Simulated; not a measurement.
# Relaxation around Au on the Li site in LiF

Au on the Li site in LiF, a crystal with space group Fm3̄m: neutral, in a supercell of 54 atoms. The atoms were relaxed with PBEsol.

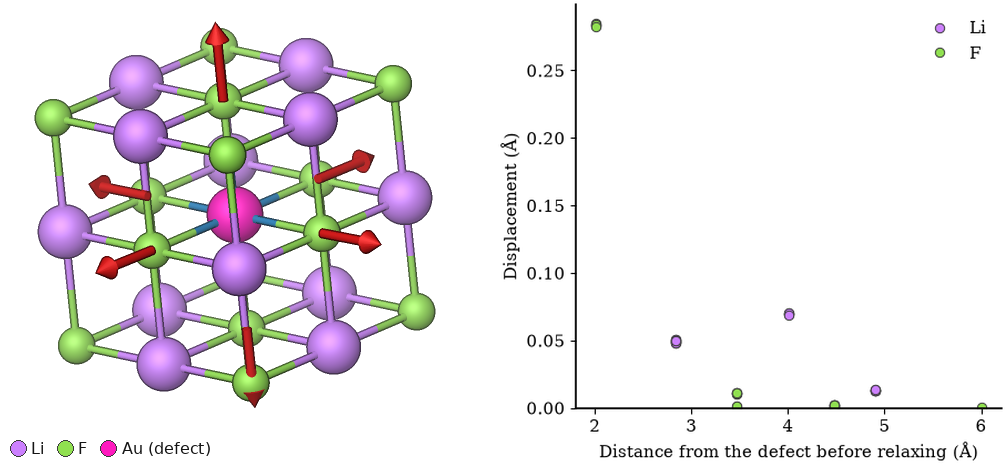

Left: the surroundings of the defect before relaxing, with arrows 5 times as long as the displacements. Right: how far each other atom moves.

The nearest neighbours of the Au atom are six F. Their distance from it grows from 2.00 to 2.29 Å on average. The largest displacement of another atom is 0.28 Å; beyond 4.2 Å, half the shortest distance between a defect and its periodic image, no atom moves by more than 0.02 Å.

Cost of the run (relaxation of atoms, PBEsol, Li26AuF27, 54 atoms, k-mesh 1×1×1, cutoff 420 eV): 25 s of wall time on 4 threads of Arm Neoverse V1, shared host.
